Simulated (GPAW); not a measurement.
# TaC: optical spectrum from first principles

Aim: the dielectric function of TaC, and the optical constants that follow from it. The cell comes from an older database entry, whose edges can differ from later determinations, mostly by under a per cent.

Method: DFT, PBE, plane-wave PAW (GPAW data sets), scalar-relativistic, RPA, optical limit, in GPAW 26.7.0.

The database entry behind the starting cell differs from later determinations by our own check (0.1 to 0.3 % short, probably kX units), so it need not match the best structure at ambient conditions.

## (1) Set-up

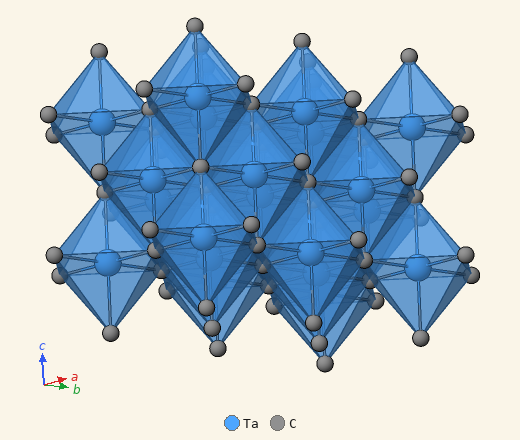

Start, viewed from a free direction; tantalum blue, carbon grey. 1×2×1 cells are drawn. This picture shows the conventional cell, with its axes. Some periodic images of atoms are drawn too.

## (2) Ground state

The self-consistent density comes first; it also tells whether there is a gap, which decides the occupations and the need for a Drude term.

This step: DFT, PBE, plane-wave PAW (GPAW data sets), scalar-relativistic, ground state (GPAW 26.7.0).

gs.py

```python
from ase import Atoms
from ase.dft.bandgap import bandgap
from gpaw import GPAW, PW, FermiDirac

atoms = Atoms(['Ta', 'C'],
              cell=[[0.000000000000, 2.223000000000, 2.223000000000],
                    [2.223000000000, 0.000000000000, 2.223000000000],
                    [2.223000000000, 2.223000000000, 0.000000000000]],
              scaled_positions=[[0.000000000000, 0.000000000000, 0.000000000000],
                                [0.500000000000, 0.500000000000, 0.500000000000]],
              pbc=[True, True, True])
atoms.calc = GPAW(mode=PW(500), xc='PBE', kpts={'size': (9, 9, 9), 'gamma': True},
                  occupations=FermiDirac(0.05), maxiter=150, txt='gs.txt')
print('energy (eV)', atoms.get_potential_energy())
print('Fermi level (eV)', atoms.calc.get_fermi_level())
print('valence electrons', atoms.calc.get_number_of_electrons())
print('gap (eV)', bandgap(atoms.calc, output=None)[0])
print('direct gap (eV)', bandgap(atoms.calc, direct=True, output=None)[0])
atoms.calc.write('gs.gpw')
```

Launch:

```
$ OMP_NUM_THREADS=1 python gs.py
```

Numbers of over 12 decimals in the logs are rounded to 6 here.

Output:

```text
__  _  _
 | _ |_)|_||  |
 |__||  | ||/\| - 26.7.0

Versions:
  Python: 3.12.14
  ASE:    3.29.0
  Numpy:  2.5.5
  Scipy:  1.18.1
  Libxc:  7.0.0

Input parameters:
  mode=PW(ecut=500.0),
  kpts=MonkhorstPack(size=(9, 9, 9), gamma=True),
  maxiter=150,
  occupations=Occupations(name='fermi-dirac', width=0.05, fixmagmom=False),
  xc=XC(name='PBE')

Diagonalizing LCAO Hamiltonian
Converting LCAO to pw mode

              C

       Ta

Atoms  # Å, Bohr magnetons
|   | symbol |        x |        y |        z |    initial magnetic moments |
| 0 |     Ta | 0.000000 | 0.000000 | 0.000000 | ( 0.0000,  0.0000,  0.0000) |
| 1 |      C | 2.223000 | 2.223000 | 2.223000 | ( 0.0000,  0.0000,  0.0000) |

Unit cell  # Å
| periodic |        x |        y |        z |  lengths |    angles |
|      yes | 0.000000 | 2.223000 | 2.223000 | 3.143797 | 60.000000 |
|      yes | 2.223000 | 0.000000 | 2.223000 | 3.143797 | 60.000000 |
|      yes | 2.223000 | 2.223000 | 0.000000 | 3.143797 | 60.000000 |

Number of symmetries: 48
Symmetry operations  # r_c * U_cc + t_c -> r_c
|    | kind |            matrix            |
|  0 |  σ   |  1, 0, 0,  1, 0,-1,  1,-1, 0 |
|  1 |  C2  |  1, 0, 0,  1,-1, 0,  1, 0,-1 |
|  2 |  E   |  1, 0, 0,  0, 1, 0,  0, 0, 1 |
|  3 |  σ   |  1, 0, 0,  0, 0, 1,  0, 1, 0 |
|  4 |  C4  |  1, 0,-1,  1, 0, 0,  1,-1, 0 |
|  5 |  S6  |  1, 0,-1,  1,-1, 0,  1, 0, 0 |
|  6 |  σ   |  1, 0,-1,  0, 1,-1,  0, 0,-1 |
|  7 |  C3  |  1, 0,-1,  0, 0,-1,  0, 1,-1 |
|  8 |  S6  |  1,-1, 0,  1, 0, 0,  1, 0,-1 |
|  9 |  C4  |  1,-1, 0,  1, 0,-1,  1, 0, 0 |
| 10 |  C3  |  1,-1, 0,  0,-1, 1,  0,-1, 0 |
| 11 |  σ   |  1,-1, 0,  0,-1, 0,  0,-1, 1 |
| 12 |  σ   |  0, 1, 0,  1, 0, 0,  0, 0, 1 |
| 13 |  C4  |  0, 1, 0,  0, 1,-1, -1, 1, 0 |
| 14 |  C3  |  0, 1, 0,  0, 0, 1,  1, 0, 0 |
| 15 |  S6  |  0, 1, 0, -1, 1, 0,  0, 1,-1 |
| 16 |  C2  |  0, 1,-1,  1, 0,-1,  0, 0,-1 |
| 17 |  σ   |  0, 1,-1,  0, 1, 0, -1, 1, 0 |
| 18 |  S4  |  0, 1,-1,  0, 0,-1,  1, 0,-1 |
| 19 |  C4  |  0, 1,-1, -1, 1, 0,  0, 1, 0 |
| 20 |  C3  |  0, 0, 1,  1, 0, 0,  0, 1, 0 |
| 21 |  σ   |  0, 0, 1,  0, 1, 0,  1, 0, 0 |
| 22 |  S6  |  0, 0, 1,  0,-1, 1, -1, 0, 1 |
| 23 |  C4  |  0, 0, 1, -1, 0, 1,  0,-1, 1 |
| 24 |  S4  |  0, 0,-1,  1, 0,-1,  0, 1,-1 |
| 25 |  C3  |  0, 0,-1,  0, 1,-1,  1, 0,-1 |
| 26 |  C2  |  0, 0,-1,  0,-1, 0, -1, 0, 0 |
| 27 |  S6  |  0, 0,-1, -1, 0, 0,  0,-1, 0 |
| 28 |  S4  |  0,-1, 1,  1,-1, 0,  0,-1, 0 |
| 29 |  C4  |  0,-1, 1,  0, 0, 1, -1, 0, 1 |
| 30 |  C2  |  0,-1, 1,  0,-1, 0,  1,-1, 0 |
| 31 |  σ   |  0,-1, 1, -1, 0, 1,  0, 0, 1 |
| 32 |  C3  |  0,-1, 0,  1,-1, 0,  0,-1, 1 |
| 33 |  S6  |  0,-1, 0,  0, 0,-1, -1, 0, 0 |
| 34 |  S4  |  0,-1, 0,  0,-1, 1,  1,-1, 0 |
| 35 |  C2  |  0,-1, 0, -1, 0, 0,  0, 0,-1 |
| 36 |  C2  | -1, 1, 0,  0, 1, 0,  0, 1,-1 |
| 37 |  S6  | -1, 1, 0,  0, 1,-1,  0, 1, 0 |
| 38 |  S4  | -1, 1, 0, -1, 0, 1, -1, 0, 0 |
| 39 |  C3  | -1, 1, 0, -1, 0, 0, -1, 0, 1 |
| 40 |  S6  | -1, 0, 1,  0, 0, 1,  0,-1, 1 |
| 41 |  C2  | -1, 0, 1,  0,-1, 1,  0, 0, 1 |
| 42 |  C3  | -1, 0, 1, -1, 1, 0, -1, 0, 0 |
| 43 |  S4  | -1, 0, 1, -1, 0, 0, -1, 1, 0 |
| 44 |  C2  | -1, 0, 0,  0, 0,-1,  0,-1, 0 |
| 45 |  i   | -1, 0, 0,  0,-1, 0,  0, 0,-1 |
| 46 |  σ   | -1, 0, 0, -1, 1, 0, -1, 0, 1 |
| 47 |  C2  | -1, 0, 0, -1, 0, 1, -1, 1, 0 |

BZ-sampling:
  Number of BZ points: 729
  Number of IBZ points: 35

  Monkhorst-Pack size: [9, 9, 9]
  Monkhorst-Pack shift: [0, 0, 0]

K-points  # in reciprocal-cell coordinates
|     |                                coordinates |     weight |
|   0 | (  0.00000000,   0.00000000,   0.00000000) | 0.00137174 |
|   1 | (  0.11111111,   0.11111111,   0.00000000) | 0.00823045 |
|   2 | (  0.11111111,   0.11111111,   0.11111111) | 0.01097394 |
|   3 | (  0.22222222,   0.11111111,   0.11111111) | 0.01646091 |
|   4 | (  0.22222222,   0.22222222,   0.00000000) | 0.00823045 |
|   5 | (  0.22222222,   0.22222222,   0.11111111) | 0.03292181 |
|   6 | (  0.22222222,   0.22222222,   0.22222222) | 0.01097394 |
|   7 | (  0.33333333,   0.22222222,   0.11111111) | 0.03292181 |
|   8 | (  0.33333333,   0.22222222,   0.22222222) | 0.03292181 |
|   9 | (  0.33333333,   0.33333333,  -0.33333333) | 0.01646091 |
| ... |                                            |            |
|  34 | (  0.44444444,   0.44444444,   0.44444444) | 0.01097394 |

Plane wave coefficients: 568
Cutoff: 500.0 eV

Spin-components: 1 (collinear spins)
Bands:           15
Projectors:      11
Spin-degeneracy: 2
Datatype:        complex128

Parallelization:
  kpt:    1
  domain: 1
  band:   1

Density:
  Valence electrons: 17.0
  Components: 1
  Grid points: [18 18 18]
  Charge: 0.0  # |e|

Potential:
  Grid points: [18 18 18]

species:
  Ta:
    name:    Tantalum
    id:
    Z:       73.0
    valence: 13
    core:    60
    charge:  0.0  # [|e|]
    compensation charges:
      type: gauss
      rc: 0.42  # [Å]
      lmax: 2
    cutoffs:
      filter: 2.36  # [Å]
      core: 3.45  # [Å]
    projectors
    | kind |    occ | energy [eV] | rcut [Å] |
    |   5s |  2.000 |     -72.790 |    1.365 |
    |   6s |  2.000 |      -5.429 |    1.365 |
    |   5p |  6.000 |     -39.427 |    1.349 |
    |   6p |  0.000 |      -1.396 |    1.349 |
    |   5d |  3.000 |      -3.603 |    1.307 |
    |    d |        |      23.609 |    1.307 |

    Using partial waves for Ta as LCAO basis

  C:
    name:    Carbon
    id:
    Z:       6.0
    valence: 4
    core:    2
    charge:  0.0  # [|e|]
    compensation charges:
      type: gauss
      rc: 0.20  # [Å]
      lmax: 2
    cutoffs:
      filter: 1.14  # [Å]
      core: 1.14  # [Å]
    projectors
    | kind |    occ | energy [eV] | rcut [Å] |
    |   2s |  2.000 |     -13.751 |    0.635 |
    |   2p |  2.000 |      -5.284 |    0.635 |
    |    s |        |      13.461 |    0.635 |
    |    p |        |      21.927 |    0.635 |
    |    d |        |       0.000 |    0.635 |

    Using partial waves for C as LCAO basis

Reference energy: -425200.069516  # eV

eigensolver:
  PPCG
  Converge bands: occupied
  niter=2

density mixing:
  MSR1-Mixer
  Pratt-step length: 0.05
  Maximum mixing coefficient: 0.75
  Old densities: 10
  SVD Regularization: 0.005
  Good broyden scale: 1.0
  Trust region scale: 1.0
  Backstep threshold: 4.0
  History deletion threshold: 6.0
  Fourier metric: weight=20.0, sigma=0.015

occupation numbers:
  Fermi-Dirac:
    width: 0.0500  # eV

poisson solver:
  ecut: 4000.0  # eV

xc functional:
  name: PBE with 2 nearest neighbor stencil

convergence criteria:
- Maximum [total energy] change in last 3 cyles: 0.0005 eV / valence electron
- Maximum integral of absolute [dens]ity change: 0.0001 electrons / valence electron
- Maximum integral of absolute [eigenst]ate change: 4e-08 eV^2 / valence electron
maximum number of iterations: 150

SCF iterations
|iter     |      energy | eigst |  dens |
|iter:   1||  -22.305408 | +0.11 |       |
|iter:   2||  -21.708771 | -2.06 | -0.85 |
|iter:   3||  -20.228528 | -0.98 | -0.91 |
|iter:   4||  -20.241135 | -3.12 | -1.70 |
|iter:   5||  -20.249757 | -3.40 | -1.93 |
|iter:   6||  -20.249755 | -5.07 | -3.05 |
|iter:   7||  -20.249759c| -6.81 | -3.79 |
|iter:   8||  -20.249762c| -7.63c| -4.25c|

Converged in 8 steps
SCF loop duration: 5.367 s (0.671 s/step)
Energy contributions relative to reference atoms: (reference = -425200.069516)

Energy contributions:
  Kinetic:          20.832707
  Coulomb:         -21.556892
  Zero:             -0.147935
  External:          0.000000
  Xc:              -19.372244
  Entropy:          -0.010796
  Spinorbit:         0.000000
  ----------------------------
  Free energy:     -20.255160
  Extrapolated:    -20.249762

dipole moment: (-15.961413, -15.961413, -15.961413)  # |e|*Ang

Fermi level: 14.199
Eigenvalues  # (at kpt = [0.000, 0.000, 0.000])
| band index |      eig [eV] | occ [0-2] |
|          0 |       -54.383 |     2.000 |
|        ... |               |           |
|          3 |       -20.848 |     2.000 |
|          4 |        -0.561 |     2.000 |
|          5 |        12.899 |     2.000 |
|          6 |        12.899 |     2.000 |
|          7 |        12.899 |     2.000 |
|          8 |        13.758 |     2.000 |
|          9 |        13.758 |     2.000 |
|         10 |        13.759 |     2.000 |
|         11 |        14.910 |     0.000 |
|         12 |        14.910 |     0.000 |
|         13 |        20.913 |     0.000 |
|         14 |        38.184 |     0.000 |

No gap
No difference between direct/indirect transitions

--- standard output ---
energy (eV) -20.249762
Fermi level (eV) 14.198942
valence electrons 17.0
gap (eV) 0.0
direct gap (eV) 0.0
```

It took 7.2 s on 1 thread of Arm Neoverse V2, shared host; peak memory 0.14 GiB.

This step gave:

- energy: -20.25 eV
- Fermi energy: 14.20 eV
- electrons: 17

There are states at the Fermi level within the smearing, so the occupations stay smeared and the carriers get a Drude term.

## (3) Bands for the response

At the fixed density, many empty bands are solved on the mesh of the response, since the spectrum sums over them.

This step: DFT, PBE, plane-wave PAW (GPAW data sets), scalar-relativistic, bands at fixed density (GPAW 26.7.0).

nscf.py

```python
from ase.dft.bandgap import bandgap
from gpaw import GPAW, FermiDirac

calc = GPAW('gs.gpw').fixed_density(kpts={'size': (24, 24, 24), 'gamma': True}, nbands=29, convergence={'bands': 23},
                                    occupations=FermiDirac(0.05), txt='nscf.txt')
print('gap (eV)', bandgap(calc, output=None)[0])
print('direct gap (eV)', bandgap(calc, direct=True, output=None)[0])
print('top band over the Fermi level (eV)', min(calc.get_eigenvalues(kpt=k)[22] for k in range(len(calc.get_ibz_k_points()))) - calc.get_fermi_level())
calc.write('full.gpw', mode='all')
```

Launch:

```
$ OMP_NUM_THREADS=1 python nscf.py
```

Output:

```text
Diagonalizing LCAO Hamiltonian
Converting LCAO to pw mode
convergence criteria:
- Maximum integral of absolute [eigenst]ate change: 4e-08 eV^2 / valence electron
maximum number of iterations: 150

SCF iterations
|iter     |      energy | eigst |  dens |
|iter:   1||             | +2.79 |       |
|iter:   2||             | +0.65 |       |
|iter:   3||             | -1.33 |       |
|iter:   4||             | -3.20 |       |
|iter:   5||             | -5.13 |       |
|iter:   6||             | -6.88 |       |
|iter:   7||             | -8.00c|       |
SCF steps: 7
  __  _  _
 | _ |_)|_||  |
 |__||  | ||/\| - 26.7.0

Versions:
  Python: 3.12.14
  ASE:    3.29.0
  Numpy:  2.5.5
  Scipy:  1.18.1
  Libxc:  7.0.0

Input parameters:
  mode=PW(ecut=500.0),
  convergence={'bands': 23},
  gpts=array([18, 18, 18]),
  kpts=MonkhorstPack(size=(24, 24, 24), gamma=True),
  maxiter=150,
  nbands=29,
  occupations=Occupations(name='fermi-dirac', width=0.05, fixmagmom=False),
  parallel={},
  xc=XC(name='PBE')

--- standard output ---
gap (eV) 0.0
direct gap (eV) 0.0
top band over the Fermi level (eV) 28.691895
```

It took 97 s on 1 thread; peak memory 0.31 GiB.

## (4) Dielectric function, RPA

Transitions between filled and empty bands, summed over the zone, give the optical response, so mesh, band count and broadening shape it.

The induced potential is part of this response.

This step: DFT, PBE, plane-wave PAW (GPAW data sets), scalar-relativistic, RPA, optical limit (GPAW 26.7.0).

df.py

```python
from gpaw.response.df import DielectricFunction

df = DielectricFunction('full.gpw', frequencies={'type': 'nonlinear', 'domega0': 0.03, 'omega2': 8},
                        ecut=50,
                        eta=0.1,
                        nbands=23,
                        rate=0.05,
                        txt='df.txt')
for direction in ['x']:
    df.get_dielectric_function(xc='RPA', direction=direction, filename=f'df_{direction}.csv')
```

Launch:

```
$ OMP_NUM_THREADS=1 python df.py
```

Output:

```text
Using integrator: PointIntegrator
NonLinearFrequencyDescriptor(from 0.000 to 102.839 eV, 543 points)
Nonperiodic BCs:  [False False False]
Using integrator: PointIntegrator
NonLinearFrequencyDescriptor(from 0.000 to 102.839 eV, 543 points)
Nonperiodic BCs:  [False False False]
Using integrator: PointIntegrator

Calculating chi0 body with:
    Ground state adapter containing:
    Number of spins: 1
    Number of kpoints: 13824
    Number of irreducible kpoints: 413
    Number of completely occupied states: 8
    Number of partially occupied states: 11

    Linear response parametrization:
    q_c: [0.0, 0.0, 0.0]
    Number of frequency points: 543
    Planewave cutoff: 50.0
    Number of bands: 23
    Number of planewaves: 15
    Broadening (eta): 0.1

Integrating chi0 body.

Symmetries of q_c:
    Direct symmetries (Uq -> q): 48
    Indirect symmetries (TUq -> q): 0
In total 48 allowed symmetries.

413 groups of equivalent kpoints. 97.012442% reduction.

Integral kind: spectral function

Calculating chi0 optical extensions with:
    Ground state adapter containing:
    Number of spins: 1
    Number of kpoints: 13824
    Number of irreducible kpoints: 413
    Number of completely occupied states: 8
    Number of partially occupied states: 11

    Linear response parametrization:
    Number of frequency points: 543
    Planewave cutoff: 50.0
    Number of bands: 23
    Number of planewaves: 15
    Broadening (eta): 0.1
Integrating chi0 head and wings.

Symmetries of q_c:
    Direct symmetries (Uq -> q): 48
    Indirect symmetries (TUq -> q): 0
In total 48 allowed symmetries.

413 groups of equivalent kpoints. 97.012442% reduction.

Integral kind: spectral function wings

Calculating drude chi0 with:
    Number of frequency points:543
    Plasma frequency decay rate: 0.05 eV

    Ground state adapter containing:
    Number of spins: 1
    Number of kpoints: 13824
    Number of irreducible kpoints: 413
    Number of completely occupied states: 8
    Number of partially occupied states: 11

Symmetries of q_c:
    Direct symmetries (Uq -> q): 48
    Indirect symmetries (TUq -> q): 0
In total 48 allowed symmetries.

413 groups of equivalent kpoints. 97.012442% reduction.

Integral kind: intraband
Plasma frequency:
[[7.86-0.j 0.  +0.j 0.  +0.j]
 [0.  +0.j 7.86-0.j 0.  +0.j]
 [0.  +0.j 0.  +0.j 7.86-0.j]]
```

Run time: 26 s. Hardware: 1 thread; peak memory 0.25 GiB.

This step gave:

- main peak of the optical conductivity above 1 eV, first axis: 8.810 eV

The Im ε, E ∥ x has structure finer than the step of the table below, so its rows give means over 0.5 eV, whole bins alone (the curve runs from 0.305 to 15.0 eV). Peaks (eV: height): 4.84: 15.0, 8.83: 10.00, 11.71: 5.63.

Table of Im ε, E ∥ x by photon energy; means over each step:

```tsv
photon energy (eV)	Im ε, E ∥ x
1.0	15.7
1.5	9.21
2.0	7.70
2.5	5.55
3.0	5.50
3.5	6.42
4.0	8.36
4.5	13.4
5.0	13.3
5.5	10.9
6.0	8.96
6.5	8.35
7.0	8.74
7.5	7.17
8.0	6.14
8.5	7.34
9.0	7.70
9.5	4.51
10.0	5.23
10.5	4.77
11.0	3.98
11.5	4.87
12.0	4.92
12.5	3.93
13.0	2.85
13.5	2.36
14.0	1.84
14.5	1.77
```

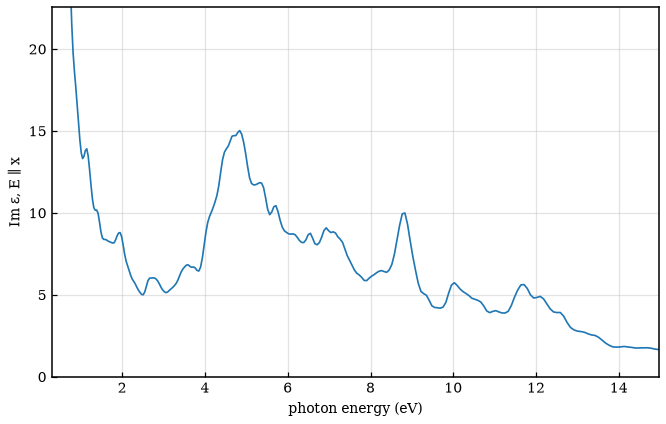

Im ε, E ∥ x against photon energy. Below 1 eV the curve runs off the scale.

The Re ε, E ∥ x by photon energy:

```tsv
photon energy (eV)	Re ε, E ∥ x
1	-48.6
2	-6.99
3	2.69
4	9.14
5	0.593
6	-0.0201
7	-0.213
8	0.0272
9	-3.81
10	-0.906
11	-1.24
12	-2.03
13	-2.59
14	-1.89
```

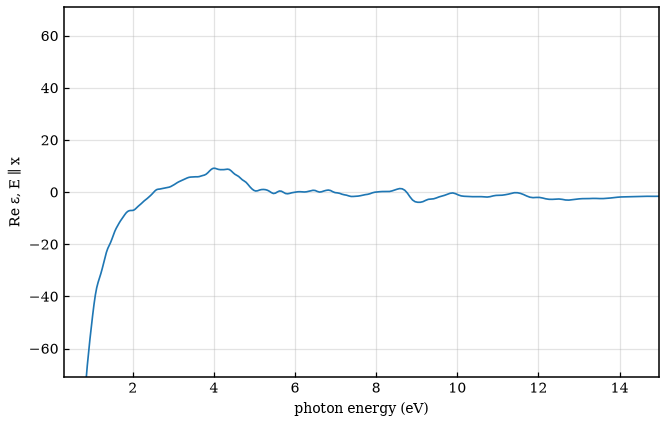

Re ε, E ∥ x, plotted against photon energy. Below 1 eV the curve runs off the scale.

The Im ε, E ∥ x has structure finer than the step of the table below, so its rows give means over 1 eV, whole bins alone (the curve runs from 0.305 to 15.0 eV). Peaks (eV: height): without local fields 4.8: 14.9, 8.8: 9.78, 11.7: 5.54; with local fields 4.8: 15.0, 8.8: 10.00, 11.7: 5.63.

Im ε, E ∥ x against photon energy; means over each step:

```tsv
photon energy (eV)	without local fields	with local fields
1	20.4	20.4
2	7.27	7.29
3	5.72	5.70
4	9.10	8.96
5	13.1	13.1
6	9.04	9.12
7	8.39	8.42
8	6.32	6.32
9	6.92	7.09
10	4.74	4.91
11	4.05	4.21
12	4.88	4.85
13	3.17	3.00
14	2.14	1.91
```

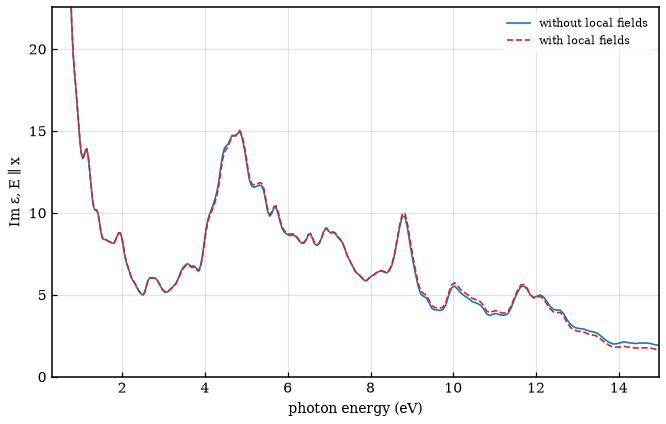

Im ε, E ∥ x, plotted against photon energy. Below 1 eV the curve runs off the scale.

The loss function −Im 1/ε at q → 0, E ∥ x has structure finer than the step of the table below, so its rows give means over 1 eV, whole bins alone (the curve runs from 0.305 to 15.0 eV). Peaks (eV: height): 2.5: 0.200, 7.9: 0.170, 9.8: 0.226, 11.3: 0.247.

The loss function −Im 1/ε at q → 0, E ∥ x by energy loss; means over each step:

```tsv
energy loss (eV)	loss function −Im 1/ε at q → 0, E ∥ x
1	0.00793
2	0.0876
3	0.136
4	0.0645
5	0.0740
6	0.110
7	0.118
8	0.156
9	0.126
10	0.190
11	0.219
12	0.171
13	0.187
14	0.253
```

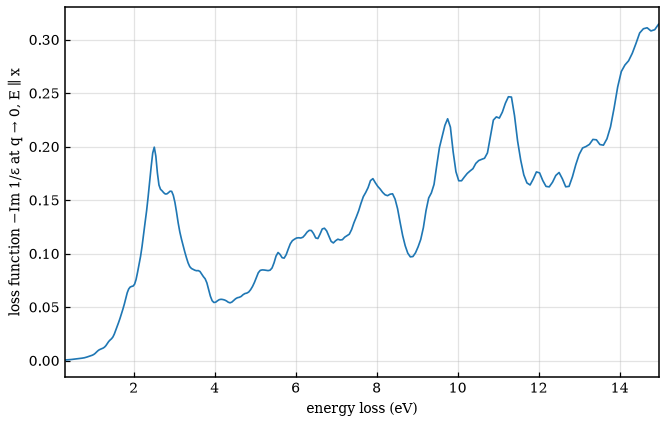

Loss function −Im 1/ε at q → 0, E ∥ x, plotted against energy loss.

Values under 1 per cm are given as 1. The absorption coefficient, E ∥ x by photon energy:

```tsv
photon energy (eV)	absorption coefficient, E ∥ x (1/cm)
1.01	7.1e5
1.99	6.1e5
3.02	3.8e5
3.98	5.0e5
4.98	1.3e6
6.02	1.3e6
6.99	1.5e6
8.03	1.4e6
9.02	2.3e6
10.03	1.9e6
11.03	1.8e6
12.02	2.3e6
13.00	2.4e6
14.04	2.1e6
```

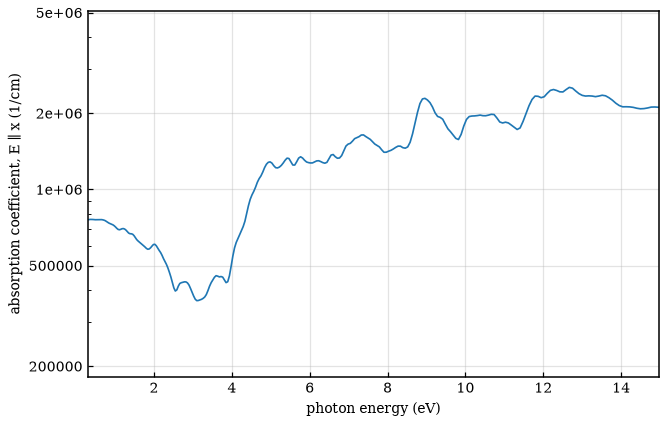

Absorption coefficient, E ∥ x, plotted against photon energy.

At chosen wavelengths:

```tsv
wavelength (nm)	n	k	R (%)	1/α
1064	1.15	5.911	88.3	14 nm
633	1.45	3.021	61.7	17 nm
532	1.32	2.119	46.5	20 nm
450	1.96	1.540	29.6	23 nm
405	2.17	1.186	24.2	27 nm
365	2.66	1.170	27.9	25 nm
248	2.64	2.526	46.2	7.8 nm
```

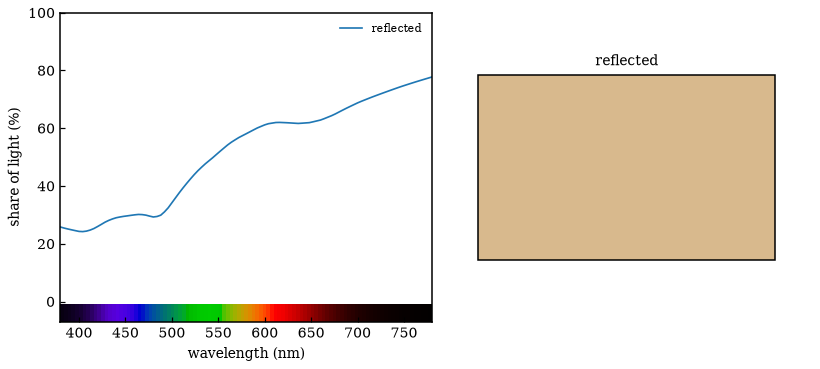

Light reflected across the visible range, with the colour that it makes of daylight (sRGB).

In reflection the computed colour is yellow: x = 0.376, y = 0.382, luminous reflectivity 51 %.

## (5) What came out

```yaml
main_peak_of_the_optical_conductivity_above_1_ev_first_axis: 8.81 eV
```

**Reading.** At this level (PBE, RPA) TaC is a metal; it reflects 52 % at 550 nm. In reflection the computed colour is yellow: x = 0.376, y = 0.382, luminous reflectivity 51 %. The carriers' damping of 0.05 eV is typed, not computed; it shapes the response at the lowest energies. Spin-orbit coupling is left out although heavy atoms are present. The sum runs over mesh points, so small or evenly spaced maxima can still be ripples of the mesh. In this version of GPAW the matrix elements of the optical limit are incomplete, which can lower ε − 1 by up to a tenth where first-row anions or d states rule, and shift it by more in d metals. GPAW's carrier term has the form −ωp²/(ω + i·rate)², which damps like twice the rate and fails at low energy, so the curves leave the lowest energies out.

[Machine, clock and banner lines and Python warnings are left out of the logs.]

[Logs are printed without paths, hosts, clocks, repeated set-up lines and the standing remarks that a program may print on its own settings, such as how far it seeks lower states.]

[Hosts, paths, dates, database ids (printed as entryN), source tags and the programs' standing remarks are cut or masked in the printed files.]
